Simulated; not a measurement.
## Charge state −1 of Te_N in GaN (F-43m)

Aim: the structure, spin and electronic states of Te_N in GaN (F-43m) with charge −1. The model is a cell of 54 host atoms with 1 N taken out and 1 Te put in.

Calculated with an electronic-structure code; plane-wave PAW DFT, r2SCAN; relaxation and single points of a defect supercell at fixed charge in a uniform background.

### Step 1. The starting structure

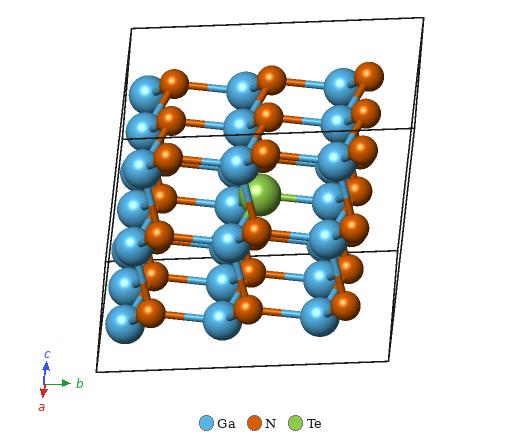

Start, viewed slightly off an axis; gallium blue, nitrogen orange, tellurium green.

The cell holds 54 atoms: 27 Ga, 26 N and 1 Te. Cell: a = 9.542 Å, b = 9.542 Å, c = 9.542 Å, α = 60.0°, β = 60.0°, γ = 60.0°. It derives from GaN (space group F-43m). Nearest the centre at fractional (0.417, 0.417, 0.417): Te28 at 0.00 Å, Ga29 at 1.95 Å, Ga45 at 1.95 Å, Ga33 at 1.95 Å, Ga27 at 1.95 Å, N46 at 3.18 Å, N34 at 3.18 Å, N16 at 3.18 Å. The cell carries charge −1.

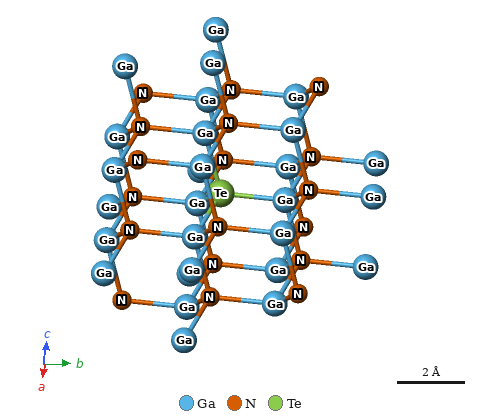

The atoms within 5 Å of the centre.

Structure file:

```xyz
54
Lattice="0.0000 6.7473 6.7473 6.7473 0.0000 6.7473 6.7473 6.7473 0.0000" Properties=species:S:1:pos:R:3 pbc="T T T"
Ga    0.0000    0.0000    0.0000
N     1.1245    1.1245    1.1245
Ga    2.2491    2.2491    0.0000
N     3.3736    3.3736    1.1245
Ga    4.4982    4.4982    0.0000
N     5.6227    5.6227    1.1245
Ga    2.2491    0.0000    2.2491
N     3.3736    1.1245    3.3736
Ga    4.4982    2.2491    2.2491
N     5.6227    3.3736    3.3736
Ga    6.7473    4.4982    2.2491
N     7.8718    5.6227    3.3736
Ga    4.4982    0.0000    4.4982
N     5.6227    1.1245    5.6227
Ga    6.7473    2.2491    4.4982
N     7.8718    3.3736    5.6227
Ga    8.9964    4.4982    4.4982
N    10.1209    5.6227    5.6227
Ga    0.0000    2.2491    2.2491
N     1.1245    3.3736    3.3736
Ga    2.2491    4.4982    2.2491
N     3.3736    5.6227    3.3736
Ga    4.4982    6.7473    2.2491
N     5.6227    7.8718    3.3736
Ga    2.2491    2.2491    4.4982
N     3.3736    3.3736    5.6227
Ga    4.4982    4.4982    4.4982
Te    5.6227    5.6227    5.6227
Ga    6.7473    6.7473    4.4982
N     7.8718    7.8718    5.6227
Ga    4.4982    2.2491    6.7473
N     5.6227    3.3736    7.8718
Ga    6.7473    4.4982    6.7473
N     7.8718    5.6227    7.8718
Ga    8.9964    6.7473    6.7473
N    10.1209    7.8718    7.8718
Ga    0.0000    4.4982    4.4982
N     1.1245    5.6227    5.6227
Ga    2.2491    6.7473    4.4982
N     3.3736    7.8718    5.6227
Ga    4.4982    8.9964    4.4982
N     5.6227   10.1209    5.6227
Ga    2.2491    4.4982    6.7473
N     3.3736    5.6227    7.8718
Ga    4.4982    6.7473    6.7473
N     5.6227    7.8718    7.8718
Ga    6.7473    8.9964    6.7473
N     7.8718   10.1209    7.8718
Ga    4.4982    4.4982    8.9964
N     5.6227    5.6227   10.1209
Ga    6.7473    6.7473    8.9964
N     7.8718    7.8718   10.1209
Ga    8.9964    8.9964    8.9964
N    10.1209   10.1209   10.1209
```

The host's dielectric constants go in as inputs: 6.00 for the electrons alone, 10.56 with the ions, computed on the host (DFPT, PBEsol, on the r2SCAN cell), and a cell off the functional's own equilibrium shifts the ionic part.

The cell's shortest repeat is 9.5 Å.

### Step 2. Geometry, r2SCAN

Random displacements of about 0.05 Å break the site symmetry at the start, so that the relaxation can reach a distorted minimum if there is one. Forces are taken on a 2×2×2 shifted mesh. The cell holds 1 electron more than the neutral one, with a uniform background that keeps it neutral on the whole.

File qm1.relax/input.yaml:

```yaml
crystal:
  lattice:
    - [0.0, 2.24909694, 2.24909694]
    - [2.24909694, 0.0, 2.24909694]
    - [2.24909694, 2.24909694, 0.0]
  atoms:
    - { symbol: Ga, position: [0.0, 0.0, 0.0] }
    - { symbol: "N", position: [0.25, 0.25, 0.25] }
  supercell: [3, 3, 3]
  defects: [{ substitution: { at: 27, symbol: Te } }]
total_charge: -1
basis:
  ecutwfc: 500
  xc_grid: 2
hamiltonian:
  xc: r2scan
  pseudopotentials: { kind: paw, paw: { folder: soft_1 } }
kpoints:
  mp_grid: { grid: [2, 2, 2], shift: [0.5, 0.5, 0.5] }
scf:
  occupations: { method: fixed }
  max_iter: 100
output:
  forces: true
  charged_corrections: { epsilon: 6.0, static_epsilon: 10.56 }
relax:
  f_tol: 0.02
  max_steps: 80
  random_displacement: { amplitude: 0.05, seed: 3447 }
checkpoint:
  write: "../qm1.relax.run"
  compress: false
  write_wavefunctions: true
  write_every: 100000
```

Started as:

```console
$ dft run input.yaml --threads 4 --pin off --max-ram 15073MiB --backend cpu --events-out ev --progress --plain --runs-dir out
```

Numbers of over 12 decimals in the logs are rounded to 6 here.

Log:

```text
[... repeated set-up lines and file paths are left out, and long positions are rounded to six places ...]
Engine: dft, aarch64-unknown-linux-gnu
Pseudopotentials: kind: paw
Pseudopotential: Ga, paw, valence charge 13, recommended cutoff 500 eV (meta_gga), soft_1/Ga.paw
Pseudopotential: N, paw, valence charge 5, recommended cutoff 500 eV (meta_gga), soft_1/N.paw
Pseudopotential: Te, paw, valence charge 16, recommended cutoff 500 eV (meta_gga), soft_1/Te.paw
Functional definition: r2SCAN
  parameter k0 = 0.174
  parameter k1 = 0.065
  parameter a1 = 4.9479
  exchange = r2scan_x(k0 = k0, k1 = k1, a1 = a1)
  correlation = r2scan_c
Crystal: 54 atoms, lattice volume = 614.353 Å³
Basis set: ecut = 500 eV, 15593 PW (Γ), exchange–correlation on 144×144×144 points (8 copies of the dense FFT grid, shifted against one another)
Bands: 303, of which v1, the nominal top of the filled ones, is band 249 counted from 1 (248 counted from 0)
Symmetry: 1 space group operations
k-points: 4 of 8 (time reversal used)
Non-local potential: Ga, projectors of the file, l = 0: 2, l = 1: 2, l = 2: 3, l = 3: 1
Non-local potential: N, projectors of the file, l = 0: 2, l = 1: 2, l = 2: 1
Non-local potential: Te, projectors of the file, l = 0: 2, l = 1: 2, l = 2: 2, l = 3: 1
PAW form: soft (Blöchl's): semilocal exchange-correlation on the pseudo side does not see the compensation charge
PAW frozen core: Ga, regenerated for the run's functional (the file was generated under x = pbe(κ = 0.804, μ = 0.219515), c = pbe(β = 0.066725))
PAW frozen core: N, regenerated for the run's functional (the file was generated under x = pbe(κ = 0.804, μ = 0.219515), c = pbe(β = 0.066725))
PAW frozen core: Te, regenerated for the run's functional (the file was generated under x = pbe(κ = 0.804, μ = 0.219515), c = pbe(β = 0.066725))
PAW one-centre angular grid: Ga, 590 points (default); XC on 160 Gauss nodes
PAW one-centre angular grid: N, 302 points (default); XC on 160 Gauss nodes
PAW one-centre angular grid: Te, 590 points (default); XC on 160 Gauss nodes
Initial density: superposition of atomic densities (chi_scale 0.1, normalization cell, long waves kept (reshape's long-wave potential 0.27 eV rms))
Initial wavefunctions: pseudopotential atomic-orbital guess
Functional: x = r2scan, c = r2scan; τ floored in thin density (d = 2e-4 eV/Å³)
SCF iter   1: F=—  HF=-119346.917784 eV  |F-HF|=—  |Δ(HF+E_count)|=         —  Δρ=1.06e-1  dr2=6.10e1  dr2_τ=7.68e0  ethr=3.10e-3  ⟨swp⟩=6.0  Hψ=4202  notcnv=0  defer=205
preconditioner: auto → Resta (q_TF=auto, 2.634 Å⁻¹)  ε∞=4.5  [insulator: Δε(μ)=0.137 eV  Ē_g=17.705 eV  n_scr=180 (ndim 8)  ℏωp=33.1 eV  f_vac=0.000  ε∞_Penn≈4.5]
SCF iter   2: F=—  HF=-119336.264047 eV  |F-HF|=—  |Δ(HF+E_count)|=    1.07e1  Δρ=4.91e-2  dr2=8.92e0  dr2_τ=1.06e0  ethr=3.10e-3  ⟨swp⟩=3.0  Hψ=2339  notcnv=0  defer=201
SCF iter   3: F=—  HF=-119337.443056 eV  |F-HF|=—  |Δ(HF+E_count)|=    1.18e0  Δρ=1.85e-2  dr2=1.52e0  dr2_τ=1.02e-1  ethr=1.79e-3  ⟨swp⟩=3.0  Hψ=2179  notcnv=0  defer=205
SCF iter   4: F=—  HF=-119337.420336 eV  |F-HF|=—  |Δ(HF+E_count)|=   2.27e-2  Δρ=3.36e-3  dr2=6.56e-2  dr2_τ=3.25e-3  ethr=3.06e-4  ⟨swp⟩=2.8  Hψ=2084  notcnv=0  defer=206
SCF iter   5: F=—  HF=-119337.432819 eV  |F-HF|=—  |Δ(HF+E_count)|=   1.25e-2  Δρ=2.40e-3  dr2=1.93e-2  dr2_τ=6.55e-4  ethr=1.32e-5  ⟨swp⟩=3.0  Hψ=2085  notcnv=0  defer=208
SCF iter   6: F=—  HF=-119337.431075 eV  |F-HF|=—  |Δ(HF+E_count)|=   1.74e-3  Δρ=6.89e-4  dr2=2.26e-3  dr2_τ=9.20e-5  ethr=3.87e-6  ⟨swp⟩=2.0  Hψ=1998  notcnv=0  defer=208
SCF iter   7: F=—  HF=-119337.431768 eV  |F-HF|=—  |Δ(HF+E_count)|=   6.93e-4  Δρ=2.35e-4  dr2=3.24e-4  dr2_τ=4.55e-5  ethr=4.53e-7  ⟨swp⟩=2.2  Hψ=2119  notcnv=0  defer=208
SCF iter   8: F=—  HF=-119337.431722 eV  |F-HF|=—  |Δ(HF+E_count)|=   4.62e-5  Δρ=5.23e-5  dr2=1.17e-5  dr2_τ=1.54e-6  ethr=6.51e-8  ⟨swp⟩=2.2  Hψ=1991  notcnv=0  defer=208
SCF iter   9: F=-119337.431734 eV  HF=-119337.431734 eV  |F-HF|=5.74e-7  |Δ(HF+E_count)|=   1.30e-5  Δρ=2.12e-5  dr2=2.07e-6  dr2_τ=6.62e-8  ethr=2.01e-9  ⟨swp⟩=4.8  Hψ=4219  notcnv=0
SCF 1 converged in 9 iterations: F = -119337.431734 eV  dr2 = 2.07e-6
  greatest PAW one-centre occupation: 0.999 electrons in one spin orbital (limit 2), on the Te atom at site 27 (counted from 0), in its partial waves of l = 2
relax step   1: F+E_penalty+E_count = -119337.43173392 eV  Δ(F+E_penalty+E_count) = +0.000e0 eV  max|allowed force component| = 1.143e1 eV/Å  Δτ_max = 0.0000 Å  (9 SCF iters, dr2 threshold 1.00e-5 eV, accepted)
[... the SCF cycles and remarks between the steps are left out from here to the last step ...]
relax step   2: F+E_penalty+E_count = -119346.74251866 eV  Δ(F+E_penalty+E_count) = -9.311e0 eV  max|allowed force component| = 5.026e0 eV/Å  Δτ_max = 0.1983 Å  (7 SCF iters, dr2 threshold 1.00e-4 eV, accepted)
relax step   3: F+E_penalty+E_count = -119350.86654109 eV  Δ(F+E_penalty+E_count) = -4.124e0 eV  max|allowed force component| = 1.386e0 eV/Å  Δτ_max = 0.2000 Å  (6 SCF iters, dr2 threshold 1.00e-4 eV, accepted)
relax step   4: F+E_penalty+E_count = -119351.29867320 eV  Δ(F+E_penalty+E_count) = -4.321e-1 eV  max|allowed force component| = 3.786e-1 eV/Å  Δτ_max = 0.1405 Å  (6 SCF iters, dr2 threshold 1.00e-4 eV, accepted)
relax step   5: F+E_penalty+E_count = -119351.34078100 eV  Δ(F+E_penalty+E_count) = -4.211e-2 eV  max|allowed force component| = 7.619e-2 eV/Å  Δτ_max = 0.0396 Å  (6 SCF iters, dr2 threshold 1.07e-5 eV, accepted)
relax step   6: F+E_penalty+E_count = -119351.34204090 eV  Δ(F+E_penalty+E_count) = -1.260e-3 eV  max|allowed force component| = 2.217e-2 eV/Å  Δτ_max = 0.0063 Å  (6 SCF iters, accepted)
relax step   7: F+E_penalty+E_count = -119351.34239833 eV  Δ(F+E_penalty+E_count) = -3.574e-4 eV  max|allowed force component| = 2.519e-2 eV/Å  Δτ_max = 0.0050 Å  (7 SCF iters, accepted)
relax step   8: F+E_penalty+E_count = -119351.41359658 eV  Δ(F+E_penalty+E_count) = -7.120e-2 eV  max|allowed force component| = 5.875e-1 eV/Å  Δτ_max = 0.1966 Å  (10 SCF iters, accepted)
relax step   9: F+E_penalty+E_count = -119351.35503419 eV  Δ(F+E_penalty+E_count) = +5.856e-2 eV  max|allowed force component| = 1.089e0 eV/Å  Δτ_max = 0.1957 Å  (6 SCF iters, dr2 threshold 1.00e-4 eV, rejected (line search))
relax step  10: F+E_penalty+E_count = -119351.53745541 eV  Δ(F+E_penalty+E_count) = -1.239e-1 eV  max|allowed force component| = 4.078e-1 eV/Å  Δτ_max = 0.0947 Å  (9 SCF iters, accepted)
relax step  11: F+E_penalty+E_count = -119351.57525511 eV  Δ(F+E_penalty+E_count) = -3.780e-2 eV  max|allowed force component| = 1.253e-1 eV/Å  Δτ_max = 0.0514 Å  (5 SCF iters, dr2 threshold 8.01e-5 eV, accepted)
relax step  12: F+E_penalty+E_count = -119351.57858989 eV  Δ(F+E_penalty+E_count) = -3.335e-3 eV  max|allowed force component| = 4.556e-2 eV/Å  Δτ_max = 0.0123 Å  (6 SCF iters, dr2 threshold 1.48e-6 eV, accepted)
SCF iter   1: F=—  HF=-119351.579136 eV  |F-HF|=—  |Δ(HF+E_count)|=         —  Δρ=4.36e-4  dr2=8.19e-4  dr2_τ=1.63e-3  ethr=2.06e-6  ⟨swp⟩=4.2  Hψ=2746  notcnv=0  defer=208
SCF iter   2: F=—  HF=-119351.579470 eV  |F-HF|=—  |Δ(HF+E_count)|=   3.35e-4  Δρ=2.19e-4  dr2=1.32e-4  dr2_τ=4.46e-6  ethr=1.64e-7  ⟨swp⟩=2.0  Hψ=2200  notcnv=0  defer=205
SCF iter   3: F=—  HF=-119351.579471 eV  |F-HF|=—  |Δ(HF+E_count)|=   8.17e-7  Δρ=5.66e-5  dr2=1.62e-5  dr2_τ=1.81e-6  ethr=2.65e-8  ⟨swp⟩=2.0  Hψ=1909  notcnv=0  defer=197
SCF iter   4: F=—  HF=-119351.579451 eV  |F-HF|=—  |Δ(HF+E_count)|=   2.05e-5  Δρ=1.93e-5  dr2=1.87e-6  dr2_τ=1.82e-7  ethr=3.26e-9  ⟨swp⟩=2.0  Hψ=1919  notcnv=0  defer=197
SCF iter   5: F=—  HF=-119351.579451 eV  |F-HF|=—  |Δ(HF+E_count)|=   3.92e-7  Δρ=7.29e-6  dr2=2.54e-7  dr2_τ=1.16e-8  ethr=3.76e-10  ⟨swp⟩=2.0  Hψ=1981  notcnv=0  defer=197
SCF iter   6: F=-119351.579451 eV  HF=-119351.579451 eV  |F-HF|=3.13e-8  |Δ(HF+E_count)|=   1.86e-9  Δρ=2.40e-6  dr2=3.37e-8  dr2_τ=3.77e-9  ethr=2.01e-11  ⟨swp⟩=4.8  Hψ=4517  notcnv=0
SCF 13 converged in 6 iterations: F = -119351.579451 eV  dr2 = 3.37e-8
relax step  13: F+E_penalty+E_count = -119351.57945103 eV  Δ(F+E_penalty+E_count) = -8.611e-4 eV  max|allowed force component| = 7.574e-3 eV/Å  Δτ_max = 0.0039 Å  (6 SCF iters, accepted)
NSCF: frozen V_eff on 4 k-points
the band table was solved once a step of the walk had ended and its energy, with any forces and stress, was formed, with the checks that follow a solve (4776 applications of the Hamiltonian). They found nothing against the state; [...]
iter 1 solved again at ethr=6.78e-12 eV; its pass at ethr=3.10e-3 eV (dr2=3.38e-8 eV) is discarded
SCF iter   1: F=—  HF=-119351.579451 eV  |F-HF|=—  |Δ(HF+E_count)|=         —  Δρ=2.40e-6  dr2=3.37e-8  dr2_τ=3.77e-9  ethr=6.78e-12  ⟨swp⟩=1.0  Hψ=3372  notcnv=0
SCF iter   2: F=-119351.579451 eV  HF=-119351.579451 eV  |F-HF|=3.75e-9  |Δ(HF+E_count)|=   5.70e-9  Δρ=1.15e-6  dr2=7.39e-9  dr2_τ=4.71e-10  ethr=6.76e-12  ⟨swp⟩=4.0  Hψ=3753  notcnv=0
SCF 14 converged in 2 iterations: F = -119351.579451 eV  dr2 = 7.39e-9
NSCF: frozen V_eff on 4 k-points
the band table was solved once a step of the walk had ended and its energy, with any forces and stress, was formed, with the checks that follow a solve (3649 applications of the Hamiltonian). They found nothing against the state; [...]
SCF converged after 2 iterations
Free energy (F): -119351.579451 eV
Harris-Foulkes:  -119351.579451 eV  (|F-HF|=3.75e-9)
Internal energy: -119351.579451 eV  (E = F + TS)
E sigma→0 (E₀):  -119351.579451 eV
Fermi energy:    12.835860 eV
--- Per-component energies (eV) ---
  E_band       = -403.268553
  E_kinetic    = 6593.196741
  E_local      = -38849.059271  (includes V_loc(G=0)·N_el)
  E_nonlocal   = -1395.846924
  E_hartree    = 24735.800820
  E_xc         = -3208.998265
  E_vxc        = -3843.949837  (∫ρ·V_xc dr)
  E_paw        = -62382.446639  (= ΣΔE_a)
  E_vpaw       = -12589.153320  (= ΣTr[D̂ρ^β])
  E_aug_tail   = 0.000707  (compensation charges beyond the density's cutoff)
  E_vtau       = 209.942682  (kinetic-family band-sum trace: ∫τ·v_τ [+ j·A + Jᵃ·Aᵃ] dr)
  E_ewald      = -44826.110044
  E_core_change = -18.116575  (= ΣΔE_core)
  E_smearing   = -0.000000  (= −TS)
  E_closure    = 0.000000  (closes the sum)
  E_deformation_potential = -18.652573  (in the stress; not in F)
  Σ components = -119351.579451   (vs F -119351.579451, Δ=0.00e0)
--- Forces (eV/Å), atoms counted from 1 ---
  atom   1  Ga     0.00031225    -0.00352137    -0.00124678
  atom   2  N      0.00076434    -0.00069393     0.00157307
  [... 9 atoms left out ...]
  atom  12  N      0.00054896     0.00093527    -0.00258954
  [... 3 atoms left out ...]
  atom  16  N     -0.00072151    -0.00132185    -0.00048346
  [... 10 atoms left out ...]
  atom  27  Ga     0.00102838    -0.00219594    -0.00258527
  atom  28  Te     0.00172335     0.00002131     0.00336640
  atom  29  Ga    -0.00029376    -0.00270341     0.00589258
  atom  30  N      0.00036383     0.00071887     0.00087769
  [... 2 atoms left out ...]
  atom  33  Ga    -0.00503264     0.00063015     0.00135127
  atom  34  N      0.00192374     0.00018136     0.00008420
  [... 10 atoms left out ...]
  atom  45  Ga     0.00460398    -0.00186156    -0.00494713
  atom  46  N      0.00286206    -0.00069202     0.00122617
  [... 8 atoms left out ...]
  max |Σ_I F_I| component: 5.15e-3 eV/Å
--- Charged-cell corrections in eV (Makov–Payne, q = -1.000 e, ε = 10.560) ---
  F (periodic)     = -119351.579451  (uncorrected; the corrections below are reported, never added to it)
  E_corr1          = +0.231646  (monopole, q²α_M/2εL)
  F Makov-Payne    = -119351.347805  (F + E_corr1; no measured alignment; for a localised charge, not one spread in a band: unchecked)
  no potential alignment in this run, which stands beside a crystal: run the host's input off dft write-host-input, and read the two finished runs by dft place-levels (neither reads a slab, a wire or a sheet, whose cell leaves a vacuum)
--- Band table (eV) ---
  k-point 0: bands = ["-26.1538", "-26.1537", "-26.1213", "-26.1095", [... 295 left out ...] "19.4425", "19.8142", "20.0118", "20.0122"]
  k-point 1: bands = ["-26.1538", "-26.1537", "-26.1213", "-26.1095", [... 295 left out ...] "19.2609", "19.4399", "19.6180", "19.7252"]
  [... further k-points left out ...]
--- Relaxed structure (13 steps of the walk, 12 accepted, 0 SCFs on fresh bases) ---
  F+E_penalty+E_count = -119351.57945103 eV   max|allowed force component| = 7.574e-3 eV/Å
  atoms:
    - { symbol: Ga, position: [-0.000658, 0.000462, -0.000544] }
    - { symbol: N, position: [0.082729, 0.083885, 0.082860] }
    [... 9 atoms left out ...]
    - { symbol: N, position: [0.076545, 0.418120, 0.755584] }
    [... 3 atoms left out ...]
    - { symbol: N, position: [0.076530, 0.756654, 0.417087] }
    [... 10 atoms left out ...]
    - { symbol: Ga, position: [0.300974, 0.302042, 0.300964] }
    - { symbol: Te, position: [0.407750, 0.408939, 0.407892] }
    - { symbol: Ga, position: [0.318522, 0.319696, 0.714690] }
    - { symbol: N, position: [0.416538, 0.417756, 0.758442] }
    [... 2 atoms left out ...]
    - { symbol: Ga, position: [0.318509, 0.715741, 0.318747] }
    - { symbol: N, position: [0.416542, 0.759556, 0.416721] }
    [... 10 atoms left out ...]
    - { symbol: Ga, position: [0.714556, 0.319743, 0.318627] }
    - { symbol: N, position: [0.758229, 0.417771, 0.416737] }
    [... 8 atoms left out ...]
```

Wall time 14 min (4 threads of Arm Neoverse V1, shared host); peak memory 5.5 GiB; 55 min of CPU time.

Relaxation path:

```tsv
step	energy less that of the first step (eV)	largest force component (eV/Å)
1	0.0000	11.4296
2	-9.3108	5.0257
3	-13.4348	1.3862
4	-13.8669	0.3786
5	-13.9090	0.0762
6	-13.9103	0.0222
7	-13.9107	0.0252
8	-13.9819	0.5875
9	-13.9233	1.0887
10	-14.1057	0.4078
11	-14.1435	0.1253
12	-14.1469	0.0456
13	-14.1477	0.0076
```

Relaxation step 9 was tried and not accepted.

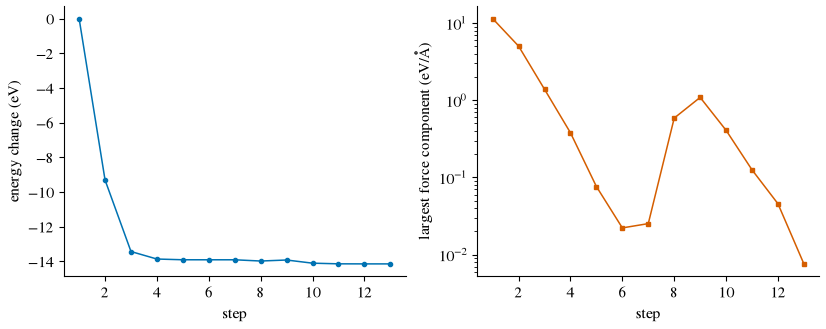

Energy and largest force along the relaxation.

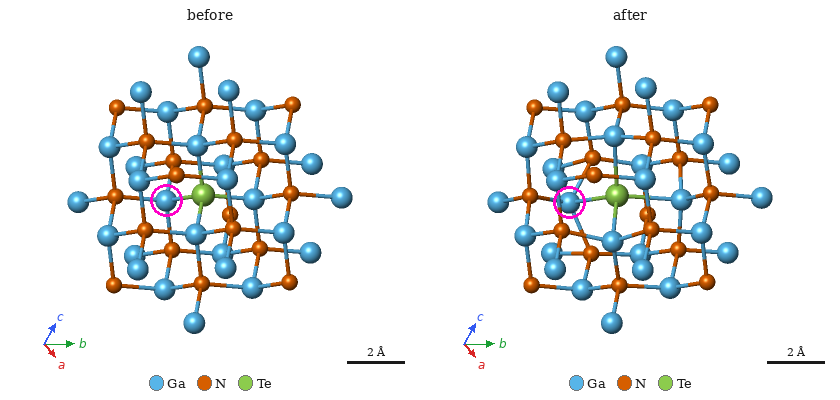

Before and after: the atoms that start within 5 Å of the centre. Ga27, which moves most, is ringed if it is among them.

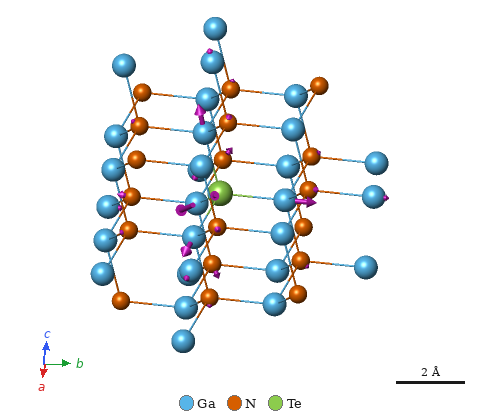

Displacements in the relaxation from the typed sites near the centre, exaggerated, the mean shift taken out; the longest in the cell stands for 0.74 Å.

The atoms that moved most (Å, from the sites as typed, ahead of the random displacement, the mean shift of all atoms taken out):

```tsv
atom	dx	dy	dz	length
Ga27	-0.430	-0.430	-0.429	0.745
Ga33	0.232	-0.191	0.231	0.379
Ga45	-0.192	0.231	0.231	0.379
Ga29	0.231	0.231	-0.192	0.379
Te28	-0.112	-0.112	-0.112	0.195
N22	-0.054	0.128	-0.054	0.149
N26	-0.054	-0.054	0.127	0.148
N10	0.126	-0.054	-0.054	0.147
```

The largest force component ends at 0.0076 eV/Å, within the tolerance of 0.02 eV/Å. The energy fell by 14.15 eV, counted from the randomly displaced start.

Neighbours of Te28 at the end:

```tsv
atom	distance (Å)
Ga29	2.400
Ga45	2.400
Ga33	2.400
Ga27	2.498
N22	3.107
N10	3.107
N26	3.108
N32	3.245
N12	3.245
N24	3.245
N40	3.245
N16	3.245
N44	3.246
```

(Continued in part 2 of 2.)

[Logs are printed without paths, hosts, clocks, repeated set-up lines and the standing remarks that a program may print on its own settings, such as how far it seeks lower states.]

[Hosts, paths, dates, database ids (printed as entryN), source tags and the programs' standing remarks are cut or masked in the printed files.]

[A defect's name tells the site on which it was built; relaxed atoms can leave that site.]

[For some hosts the program warned that the k-mesh of the response run may be too coarse for force constants and the static dielectric constant; such warnings are not shown here.]
